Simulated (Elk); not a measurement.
## Does EuGa4 carry moments in Elk?

Aim: find out whether EuGa4 carries moments when they start parallel, and what they gain.

Calculated with Elk 11.2.3 (patched build); PBE; all-electron APW+lo, Dirac cores, scalar-relativistic bands.

The experiments to compare with:

“Weyl nodal ring states and Landau quantization with very large magnetoresistance in square-net magnet EuGa4” (2022, arxiv:2208.06407) reports for EuGa4, BaAl4-type tetragonal, by isothermal magnetisation (single crystal, spin-polarised phase, 2 K): moment (saturation moment per Eu, field along c above 7.4 T) 7 μB [field-induced spin-polarised phase above 7.4 T, not the zero-field antiferromagnetic …].

Most raw output is cut from this account.

The database entry behind the starting cell differs from later determinations by our own check (about 0.5 % long), so it need not match the best structure at ambient conditions.

### Step 1. The structure

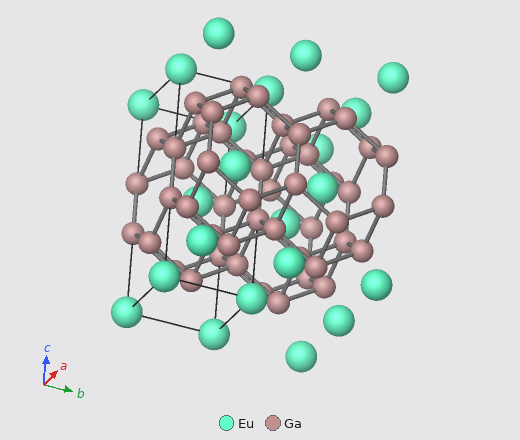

Start, viewed from a free direction; europium green, gallium pink. 2×2×1 cells are drawn. This picture shows the conventional cell, with its axes. Some periodic images of atoms are drawn too.

### Step 2. Run 1 (ferro +)

The parallel start comes first: it fits the smallest cell, keeps the most symmetry and shows whether parallel moments form.

The last three numbers of an atom's line are a seed field in its sphere. It points against the wanted moment and shrinks by the factor reducebf each loop.

Contents of elk.in:

```
tasks
  0

xctype
  20

reducebf
  0.6

epsengy
  1e-05

maxscl
  100

rgkmax
  7.0

nempty
  8

swidth
  0.003

lmaxi
  3

spinpol
  .true.

sppath
  './'

avec
  -4.17629473542 4.17629473542 10.12893202799
  4.17629473542 -4.17629473542 10.12893202799
  4.17629473542 4.17629473542 -10.12893202799

atoms
  2
  'Eu.in'
  1
  0.0000000000 0.0000000000 0.0000000000   0.000000 0.000000 -0.750000
  'Ga.in'
  4
  0.7500000000 0.2500000000 0.5000000000   0.000000 0.000000 0.000000
  0.2500000000 0.7500000000 0.5000000000   0.000000 0.000000 0.000000
  0.3800000000 0.3800000000 0.0000000000   0.000000 0.000000 0.000000
  0.6200000000 0.6200000000 0.0000000000   0.000000 0.000000 0.000000

ngridk
  8 8 8
```

Run with:

```bash
$ OMP_NUM_THREADS=4 elk
```

Elapsed: 7.7 min, on 4 threads of Arm Neoverse V1, shared host; peak memory 0.61 GiB.

Spin moment in the muffin-tin sphere by atom:

```tsv
atom	spin moment in the muffin-tin sphere (μB)
Eu1	6.83
Ga2	-0.01
Ga3	-0.01
Ga4	-0.02
Ga5	-0.02
```

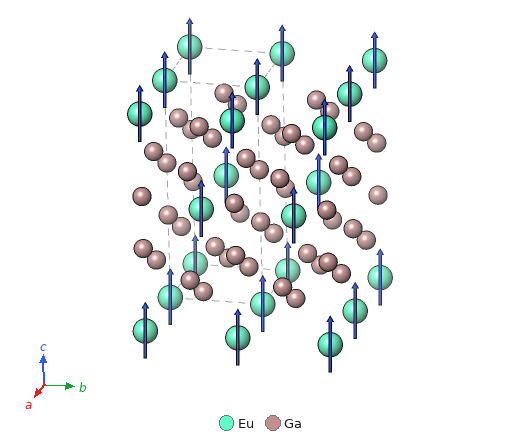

Spin moment in the muffin-tin sphere as arrows, the longest 6.83 μB. Up and down stand for the sign. Arrows give size and sign along the axis of quantisation, drawn up and down the page. 2×2×1 conventional cells are drawn. Some periodic images of atoms are drawn too.

Numbers from this step:

```
density of states at the Fermi level : 1.833 states/eV/cell
moment between the spheres           : 0.1852 μB
magnetization                        : 6.940 μB
final state                          : ferromagnetic
```

After 24 cycles the largest moment stands at 6.83 μB.

### Step 3. Run 2 (no spin polarisation)

This run holds no moments, which gives a state to set the others against.

Edit elk.in of step 2 so:

```diff
@@ -5,5 +5,2 @@
   20
-
-reducebf
-  0.6
 
@@ -27,5 +24,2 @@
 
-spinpol
-  .true.
-
 sppath
@@ -42,3 +36,3 @@
   1
-  0.0000000000 0.0000000000 0.0000000000   0.000000 0.000000 -0.750000
+  0.0000000000 0.0000000000 0.0000000000   0.000000 0.000000 0.000000
   'Ga.in'
```

Run with:

```bash
$ OMP_NUM_THREADS=4 elk
```

The job ended after 68 s (4 threads; peak memory 0.25 GiB).

This step gave:

```
density of states at the Fermi level : 37.20 states/eV/cell
final state                          : non-magnetic (no spin polarisation)
```

It lies 6773 meV a seeded atom over the first start.

### Step 4. A faulty input

An input with a fault is tried, to see how the program answers.

Edit elk.in of step 2 so:

```diff
@@ -13,3 +13,3 @@
 maxscl
-  100
+  60
 
@@ -29,2 +29,8 @@
   .true.
+
+mixtype
+  0
+
+beta0
+  0.002
```

Run with:

```bash
$ OMP_NUM_THREADS=4 elk
```

The job ended after 5 min (4 threads; peak memory 0.57 GiB).

The run was cut off at its time limit.

The fault put into the input: linear mixing far too weak.

After 15 loops the RMS change of the potential stands at 2e+00 Ha, falling at every loop but slowly.

Each cycle moves so little that the limit comes first; a larger step or a mixer with history is the cure.

### Step 5. Energies of the orders

These are free energies at a smearing of 0.0816 eV, so its entropy term is in the differences. They are divided by the number of seeded atoms, so that cells of unlike size compare.

Orders:

```tsv
start	final state	typed order kept	energy over the lowest (meV a seeded atom)	largest sphere moment (μB)	net moment (μB a primitive cell)	DOS at the Fermi level (states/eV a primitive cell)	mesh matched	CPU time (s)
ferro +	ferromagnetic	yes	0	6.83	6.94	1.833	yes	1794
no spin polarisation	non-magnetic	-	6773	0	0	37.2	yes	254.8
```

### Step 6. Summary of results

```
lower run                          : with moments
largest site moment                : 6.83 μB
energy gained by spin polarisation : 6773 meV a seeded atom
```

**Reading.** The crystal holds moments, up to 6.83 μB, and gains 6773 meV a seeded atom by them. No antiferromagnetic order was tried, so the session says nothing on how the moments order. A measured saturation moment is set beside the cell's net spin moment, without the orbital part, divided by the number of magnetic atoms. The f shell is half filled, so the spin-only picture is fair. Without a U the functional spreads the 4f electrons too much, so the state and its energies are unreliable.

Computed beside measured:

| quantity | measured | PBE |
| --- | --- | --- |
| moment (Eu) (μB) | 7 | 6.94 (-0.9 %) |

Measured values from arxiv:2208.06407 (2022).

How well it matches: The moment is off by -0.9 %. No cell relaxation is part of this session.

[Logs and program files are shortened in this print: banners, set-up blocks, solver, clock and traceback lines can be left out without a mark of their own.]

[Logs are printed without paths, hosts, clocks, repeated set-up lines and the standing remarks that a program may print on its own settings, such as how far it seeks lower states.]

[Hosts, paths, dates, database ids (printed as entryN), source tags and the programs' standing remarks are cut or masked in the printed files.]

[Where a cell is said to come from a database of computed structures, the database is the Materials Project.]
